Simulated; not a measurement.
H2O: geometry relaxation

- system: H2O
- method: RKS PBE0-D4/def2-TZVP

Figures and captions count atoms from 1; the log counts them from 0 in places.

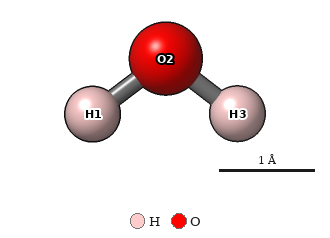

Figure 1. The structure as given in the input (ball-and-stick view, seen on its broad side; atoms are numbered from 1 in the order of the input). Bond lengths as drawn: H–O 0.96 to 0.97 Å.

**Input**
```yaml
crystal:
  periodic: [false, false, false]
  atoms:
    - {symbol: H, position_ang: [0.534720, -1.263240, 1.301172]}
    - {symbol: O, position_ang: [1.429007, -1.262174, 1.676163]}
    - {symbol: H, position_ang: [1.672810, -2.185260, 1.761893]}
basis:
  gaussian: {orbitals: def2-TZVP}
hamiltonian: {xc: pbe0, dispersion: d4}
relax: {f_tol: 0.005, max_steps: 200}
```

Hardware: 4 threads of Intel Xeon @ 2.50GHz, 84 GiB of memory available, shared host.

Run as:
```bash
dft run in.yaml --threads 4 --pin off --events-out ev --progress --plain --max-ram 9574MiB
```

**Log**
```
Functional definition: PBE0
  name "PBE0"
  cite "Adamo & Barone, J. Chem. Phys. 110, 6158 (1999) doi:10.1063/1.478522"
  cite "Perdew, Burke & Ernzerhof, Phys. Rev. Lett. 77, 3865 (1996) doi:10.1103/PhysRevLett.77.3865"
  parent pbe
  parameter a = 0.25
  parameter kappa = 0.804
  parameter beta = 0.06672455060314922
  exchange = (1 - a)*pbe_x(kappa = kappa, mu = beta*pi^2/3) + a*exact_x
  correlation = pbe_c(beta = beta)
239 factors; their error is unknown
mean field evaluation 1: about -2074.4244 eV, gradient 5.0e1 eV
mean field evaluation 2: about -2069.5628 eV, gradient 7.3e1 eV
mean field evaluation 4: about -2078.3265 eV, gradient 1.7e-1 eV
mean field evaluation 8: about -2078.3300 eV, gradient 2.6e-1 eV
mean field -2078.33006818 eV, -76.3772212630 hartree, gradient 2.4e-5 eV, S^2 0.000000; 0 other end points of the search recorded, 0 dependent functions left out
the calculation of the forces begins
reference -2078.33008227 eV, -76.3772217809 hartree; 5, 5 occupied and 38, 38 virtual orbitals, 239 factors
relax step   1: F+E_penalty+E_count = -2078.33433491 eV  Δ(F+E_penalty+E_count) = +0.000e0 eV  max|allowed force component| = 4.953e-1 eV/Å  Δτ_max = 0.0000 Å  (23 SCF iters, accepted)
these checks for a lower state are left out or cut short: starts, cluster_reference, orbital_swaps, neighbouring_geometries, increment
239 factors; their error is unknown
mean field evaluation 16: about -2078.3288 eV, gradient 6.1e-1 eV
mean field -2078.33292508 eV, -76.3773262519 hartree, gradient 1.2e-5 eV, S^2 0.000000; 0 other end points of the search recorded, 0 dependent functions left out
the calculation of the forces begins
reference -2078.33293909 eV, -76.3773267670 hartree; 5, 5 occupied and 38, 38 virtual orbitals, 239 factors
relax step   2: F+E_penalty+E_count = -2078.33718242 eV  Δ(F+E_penalty+E_count) = -2.848e-3 eV  max|allowed force component| = 1.063e-1 eV/Å  Δτ_max = 0.0062 Å  (27 SCF iters, accepted)
these checks for a lower state are left out or cut short: starts, cluster_reference, orbital_swaps, neighbouring_geometries, increment
239 factors; their error is unknown
mean field -2078.33307573 eV, -76.3773317884 hartree, gradient 1.2e-5 eV, S^2 0.000000; 0 other end points of the search recorded, 0 dependent functions left out
the calculation of the forces begins
reference -2078.33308974 eV, -76.3773323032 hartree; 5, 5 occupied and 38, 38 virtual orbitals, 239 factors
relax step   3: F+E_penalty+E_count = -2078.33733190 eV  Δ(F+E_penalty+E_count) = -1.495e-4 eV  max|allowed force component| = 4.695e-3 eV/Å  Δτ_max = 0.0022 Å  (28 SCF iters, accepted)
239 factors; their error is unknown
mean field evaluation 32: about -2078.3295 eV, gradient 2.5e-1 eV
```

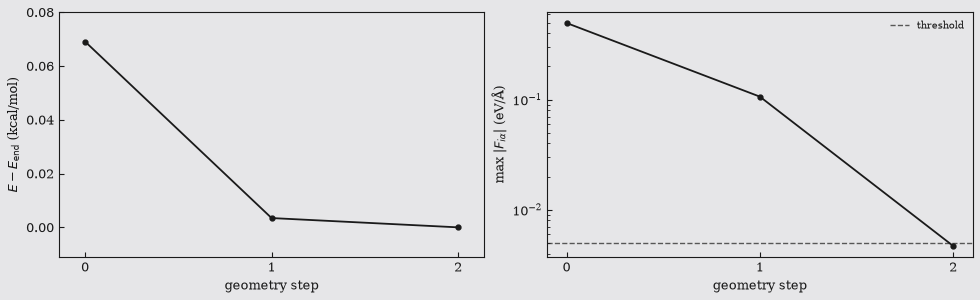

Figure 2. Progress of the relaxation, step by step (the first geometry is step 0 here and step 1 in the log). The energy falls by 0.07 kcal/mol in 2 geometry steps. Largest force component: 0.5 eV/Å at the start, 0.0047 eV/Å at the end. H1 moves most after the best rigid fit: 0.008 Å. Largest moves by element: H 0.008 Å, O 0.004 Å. Distances before and after: H1–O2 0.970 → 0.960 Å. (Atoms are counted from 1 in the order of the input.)

```
mean field -2078.33307573 eV, -76.3773317884 hartree, gradient 1.2e-5 eV, S^2 0.000000; 1 other end points of the search recorded, 0 dependent functions left out
the calculation of the forces begins
reference -2078.33308974 eV, -76.3773323032 hartree; 5, 5 occupied and 38, 38 virtual orbitals, 239 factors
Total energy: -2078.33734591 eV, -76.3774887145 hartree
Atom 0 at     0.541498    -1.267214     1.303943 Å, force     0.001784     0.002296     0.000789 eV/Å
Atom 1 at     1.426405    -1.259403     1.675122 Å, force    -0.003338    -0.004695    -0.001484 eV/Å
Atom 2 at     1.668634    -2.184057     1.760164 Å, force     0.001554     0.002398     0.000695 eV/Å
Dipole moment:    -0.236935    -0.343770    -0.105489 e Å
```

**Trajectory as extended XYZ (Å, eV, eV/Å), 3 frames, from step=1 to step=3**
```
3
Properties=species:S:1:pos:R:3:forces:R:3 step=1 energy=-2078.33434
H     0.5347   -1.2632    1.3012    0.4953  -0.0522   0.2067
O     1.4290   -1.2622    1.6762   -0.4595   0.1105  -0.1907
H     1.6728   -2.1853    1.7619   -0.0357  -0.0583  -0.0160
3
Properties=species:S:1:pos:R:3:forces:R:3 step=2 energy=-2078.33718
H     0.5399   -1.2659    1.3033    0.1063  -0.0171   0.0443
O     1.4267   -1.2604    1.6752   -0.0938   0.0345  -0.0387
H     1.6700   -2.1844    1.7607   -0.0125  -0.0173  -0.0056
3
Properties=species:S:1:pos:R:3:forces:R:3 step=3 energy=-2078.33733
H     0.5415   -1.2672    1.3039    0.0018   0.0023   0.0008
O     1.4264   -1.2594    1.6751   -0.0033  -0.0047  -0.0015
H     1.6686   -2.1841    1.7602    0.0016   0.0024   0.0007
```

**Key numbers**

```tsv
quantity	value
outcome	converged
total energy	−2078.3373 eV
mean-field energy	−2078.3331 eV
dispersion energy	−0.0043 eV
SCF solution under orbital rotations	stable
largest force (length of the vector) at the end	0.006 eV/Å
dipole moment	2.07 D
wall time	0.65 s (CPU time 1.8 s)
peak memory	0.48 GiB
```
